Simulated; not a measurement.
AgB$_{2}$: single-point calculation

- system: AgB$_{2}$ (3 atoms in the cell)
- method: DFT, LDA, paw_fr, spin-orbit coupling

The structure derives from an entry of the Crystallography Open Database. Figures and captions count atoms from 1; the log counts them from 0 in places.

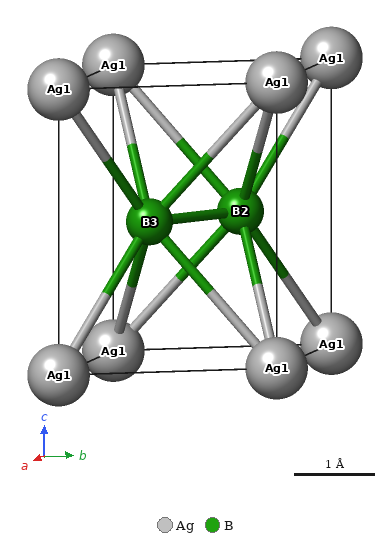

*The structure (ball-and-stick view of the cell of the calculation, seen slightly off an axis; atoms are numbered from 1 in the order of the input). An atom can appear more than once, as a periodic image.*

Near neighbours in the periodic cell (some may lie outside the picture): Ag has 12 B at 2.44 Å; B has 6 Ag at 2.44 Å and 3 B at 1.64 Å.

Input file:
```yaml
crystal:
  lattice:
    - [2.84425750567, 1.418956162126e-32, -3.042504894141e-18]
    - [-1.422128752835, 2.463199254815, 1.52125244707e-18]
    - [-3.285903488834e-18, 3.921461784372e-34, 3.60453860057]
  atoms:
    - { symbol: Ag, position: [-1.177227551083e-34, 1.956183669443e-35, 1.854603075344e-68] }
    - { symbol: B, position: [0.3333333333333, 0.6666666666667, 0.5] }
    - { symbol: B, position: [0.6666666666667, 0.3333333333333, 0.5] }
  symmetry: { detect: false }
basis:
  ecutwfc: 420
  ecutrho_ratio: 4
kpoints:
  mp_grid: { grid: [10, 10, 8] }
hamiltonian:
  xc: lda
  pseudopotentials: { kind: paw_fr }
scf:
  occupations: { method: gaussian, width: 0.05 }
output:
  forces: true
  stress: true
magnetization:
  noncollinear: true
  spin_orbit: true
```

Run as:
```bash
dft run input.yaml --threads 4 --pin off --max-ram 8192MiB --backend cpu --events-out ev --progress --plain --runs-dir out
```

What the program printed:
```
Engine: dft, aarch64-unknown-linux-gnu
Pseudopotentials: kind: paw_fr
Pseudopotential: Ag, paw_fr, valence charge 19, recommended cutoff 420 eV (normal), Ag.paw#standard-fr
Pseudopotential: B, paw_fr, valence charge 3, recommended cutoff 420 eV (normal), B.paw#standard-fr
Functional definition: SPW92
  exchange = slater_x
  correlation = pw_c
non-collinear run that drives no moment, with spin-orbit: no starting moment large enough to seed its density (crystal.atoms[].spin), no starting occupations that ask for one, no magnetisation constraint and no magnetic field, so the semilocal B_xc is pinned to zero
Crystal: 3 atoms, lattice volume = 25.253 Å³
Basis set: ecut = 420 eV, 493 PW (Γ)
Bands: 34, of which v1, the nominal top of the filled ones, is band 25 counted from 1 (24 counted from 0)
Symmetry: 1 space group operations
k-points: 800
Projection manifold: j_resolved (fully-relativistic pseudo-atomic orbitals)
Non-local potential: Ag, projectors of the file, l = 0: 3, l = 1: 4, l = 2: 4, l = 3: 2
Non-local potential: B, projectors of the file, l = 0: 2, l = 1: 4, l = 2: 2
PAW form: soft (Blöchl's): semilocal exchange-correlation on the pseudo side does not see the compensation charge
PAW frozen core: Ag, regenerated for the run's functional, and the local potential with it (the file was generated under x = pbe(κ = 0.804, μ = 0.2195149727645171), c = pbe(β = 0.06672455060314922))
PAW frozen core: B, regenerated for the run's functional, and the local potential with it (the file was generated under x = pbe(κ = 0.804, μ = 0.2195149727645171), c = pbe(β = 0.06672455060314922))
PAW one-centre angular grid: Ag, 590 points (default); XC on 64 Gauss nodes
PAW one-centre angular grid: B, 110 points (default); XC on 64 Gauss nodes
Initial density: superposition of atomic densities (chi_scale 0.1, normalization cell, long waves kept (reshape's long-wave potential 0.00 eV rms))
Initial wavefunctions: pseudopotential atomic-orbital guess
Functional: x = slater, c = lda
SCF iter   1: F=—  HF=-7763.154244 eV  |F-HF|=—  |Δ(HF+E_count)|=         —  Δρ=2.20e-1  dr2=2.16e1  dr2_m=3.63e-9 (ungated)  ethr=3.10e-3  |M|=1.31e-5 ∫|m|=1.26e-4 μB  |m|>n=0.0e0 m-floor=0.0e0 τ_xc=0.0e0  β_m=0.30  ⟨swp⟩=5.5  Hψ=126102  notcnv=0  defer=129
preconditioner: auto → none  [insulator: Δε(μ)=0.151 eV  Ē_g=11.451 eV  σ=0.050 eV  W_gap=0.91  n_scr=8 (ndim 8)  ℏωp=30.5 eV  f_vac=0.000  D(μ)=0.15/eV (n_scr^D=0)  ε∞_Penn≈8.1]
SCF iter   2: F=—  HF=-7758.203024 eV  |F-HF|=—  |Δ(HF+E_count)|=    4.95e0  Δρ=8.79e-2  dr2=1.31e0  dr2_m=3.36e-10 (ungated)  ethr=3.10e-3  |M|=8.17e-8 ∫|m|=5.33e-6 μB  |m|>n=0.0e0 m-floor=0.0e0 τ_xc=0.0e0  β_m=0.28  ⟨swp⟩=3.9  Hψ=67693  notcnv=0  defer=2680
SCF iter   3: F=—  HF=-7757.828720 eV  |F-HF|=—  |Δ(HF+E_count)|=   3.74e-1  Δρ=3.71e-2  dr2=1.97e-1  dr2_m=1.85e-10 (ungated)  ethr=3.10e-3  |M|=2.82e-7 ∫|m|=2.55e-6 μB  |m|>n=0.0e0 m-floor=0.0e0 τ_xc=0.0e0  β_m=0.44  ⟨swp⟩=2.1  Hψ=49376  notcnv=0  defer=2744
SCF iter   4: F=—  HF=-7757.752170 eV  |F-HF|=—  |Δ(HF+E_count)|=   7.66e-2  Δρ=7.33e-3  dr2=9.25e-3  dr2_m=5.48e-12 (ungated)  ethr=7.87e-4  |M|=4.11e-7 ∫|m|=1.77e-6 μB  |m|>n=0.0e0 m-floor=0.0e0 τ_xc=0.0e0  β_m=0.59  ⟨swp⟩=2.3  Hψ=50766  notcnv=0  defer=2614
SCF iter   5: F=—  HF=-7757.749849 eV  |F-HF|=—  |Δ(HF+E_count)|=   2.32e-3  Δρ=3.14e-3  dr2=1.60e-3  dr2_m=9.09e-12 (ungated)  ethr=3.70e-5  |M|=4.18e-7 ∫|m|=4.82e-7 μB  |m|>n=0.0e0 m-floor=0.0e0 τ_xc=0.0e0  β_m=0.56  ⟨swp⟩=2.0  Hψ=42028  notcnv=0  defer=2614
SCF iter   6: F=—  HF=-7757.749403 eV  |F-HF|=—  |Δ(HF+E_count)|=   4.46e-4  Δρ=8.91e-4  dr2=1.50e-4  dr2_m=2.43e-12 (ungated)  ethr=6.41e-6  |M|=5.76e-7 ∫|m|=6.50e-7 μB  |m|>n=0.0e0 m-floor=0.0e0 τ_xc=0.0e0  β_m=0.73  ⟨swp⟩=2.4  Hψ=40094  notcnv=0  defer=2614
SCF iter   7: F=—  HF=-7757.749363 eV  |F-HF|=—  |Δ(HF+E_count)|=   4.02e-5  Δρ=1.48e-4  dr2=4.93e-6  dr2_m=1.90e-13 (ungated)  ethr=5.99e-7  |M|=2.38e-7 ∫|m|=3.52e-7 μB  |m|>n=0.0e0 m-floor=0.0e0 τ_xc=0.0e0  β_m=0.87  ⟨swp⟩=2.5  Hψ=37556  notcnv=0  defer=2614
SCF iter   8: F=—  HF=-7757.749360 eV  |F-HF|=—  |Δ(HF+E_count)|=   3.14e-6  Δρ=3.17e-5  dr2=2.07e-7  dr2_m=6.11e-14 (ungated)  ethr=1.97e-8  |M|=1.32e-7 ∫|m|=3.18e-7 μB  |m|>n=0.0e0 m-floor=0.0e0 τ_xc=0.0e0  β_m=0.92  ⟨swp⟩=2.3  Hψ=37370  notcnv=0  defer=2614
SCF iter   9: F=-7757.749359 eV  HF=-7757.749359 eV  |F-HF|=2.94e-10  |Δ(HF+E_count)|=   6.37e-8  Δρ=1.09e-6  dr2=3.84e-10  dr2_m=2.94e-14 (ungated)  ethr=4.00e-10  |M|=1.40e-12 ∫|m|=3.40e-10 μB  |m|>n=0.0e0 m-floor=0.0e0 τ_xc=0.0e0  ⟨swp⟩=3.1  Hψ=70653  notcnv=0
SCF 1 converged in 9 iterations: F = -7757.749359 eV  dr2 = 3.84e-10
  greatest PAW one-centre occupation: 1.002 electrons in one spin orbital (limit 2), on the Ag atom at site 0 (counted from 0), in its partial waves of l = 0
```

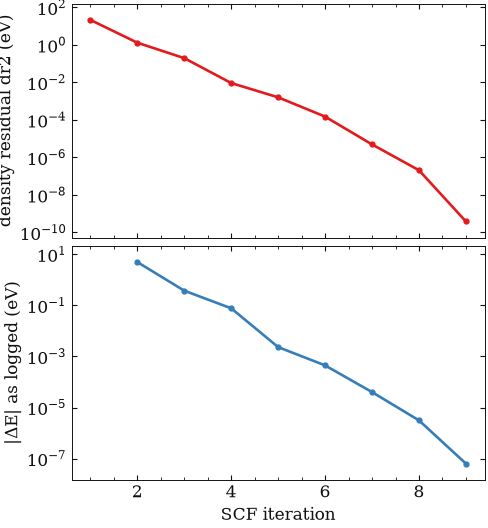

*Convergence of the self-consistent field: density residual dr2 and size of the energy change against the SCF iteration.*

The residual falls at every step.

```
SCF converged after 9 iterations
Magnetization: |M| = 0.0000 μB,  M = (-0.0000, +0.0000, -0.0000) μB
Absolute magnetization: 0.0000 μB (∫|m|, with the PAW one-centre terms)
  site 0: m = (-0.0000, -0.0000, +0.0000) μB, |m| = 0.0000 μB  (R = 1.01 Å)
  site 1: m = (-0.0000, +0.0000, -0.0000) μB, |m| = 0.0000 μB  (R = 0.68 Å)
  site 2: m = (+0.0000, -0.0000, -0.0000) μB, |m| = 0.0000 μB  (R = 0.68 Å)
Free energy (F): -7757.749359 eV
Harris-Foulkes:  -7757.749359 eV  (|F-HF|=2.94e-10)
Internal energy: -7757.747895 eV  (E = F + TS)
E sigma→0 (E₀):  -7757.748627 eV
Entropy (-TS):   -0.001465 eV (-0.488 meV/atom)
Fermi energy:    17.928875 eV
--- Per-component energies (eV) ---
  E_band       = -171.013407
  E_kinetic    = 635.774284
  E_local      = -2395.693510  (includes V_loc(G=0)·N_el)
  E_nonlocal   = 112.049290
  E_hartree    = 1105.811033
  E_xc         = -251.988851
  E_vxc        = -316.348146  (∫ρ·V_xc dr)
  E_paw        = -3917.191836  (= ΣΔE_a)
  E_vpaw       = -418.417403  (= ΣTr[D̂ρ^β])
  E_aug_tail   = 0.000236  (compensation charges beyond the density's cutoff)
  E_ewald      = -3047.329124
  E_core_change = 0.820583  (= ΣΔE_core)
  E_smearing   = -0.001465  (= −TS)
  E_closure    = -0.000000  (closes the sum)
  Σ components = -7757.749359   (vs F -7757.749359, Δ=0.00e0)
--- Forces (eV/Å), atoms counted from 1 ---
  atom   1  Ag    -0.00000039    -0.00000006     0.00001315
  atom   2  B      0.00000078     0.00000144     0.00002215
  atom   3  B     -0.00000100    -0.00000148     0.00002215
  max |Σ_I F_I| component: 5.74e-5 eV/Å
--- Stress (GPa, compression-positive) ---
       44.853530       0.000004      -0.000000
        0.000004      44.853522       0.000000
       -0.000000       0.000000      43.838856
  P = ⅓ Tr σ = 44.5153 GPa (445.153 kbar)
```

Summary:

```csv
quantity,value
outcome,converged
space group (tolerance 0.01 Å),P6/mmm (191)
electrons treated,25
free energy,−7757.7494 eV
Fermi energy,17.929 eV
net moment of the cell,0.00 μB
integrated absolute moment,0.00 μB
pressure,44.52 GPa
largest force (length of the vector),under 0.001 eV/Å
hardware,"4 threads of Arm Neoverse V1, 24 GiB of memory available, shared host"
wall time,39 s (CPU time 2.6 min)
peak memory,1.3 GiB
```

Remarks:

Settings chosen away from the usual ones: hamiltonian.xc = "lda", hamiltonian.pseudopotentials = {"kind": "paw_fr"}, magnetization = {"noncollinear": true, "spin_orbit": true}, crystal.symmetry = {"detect": false}. The cell is under a pressure of 45 GPa at this level, so it is not at its equilibrium volume.
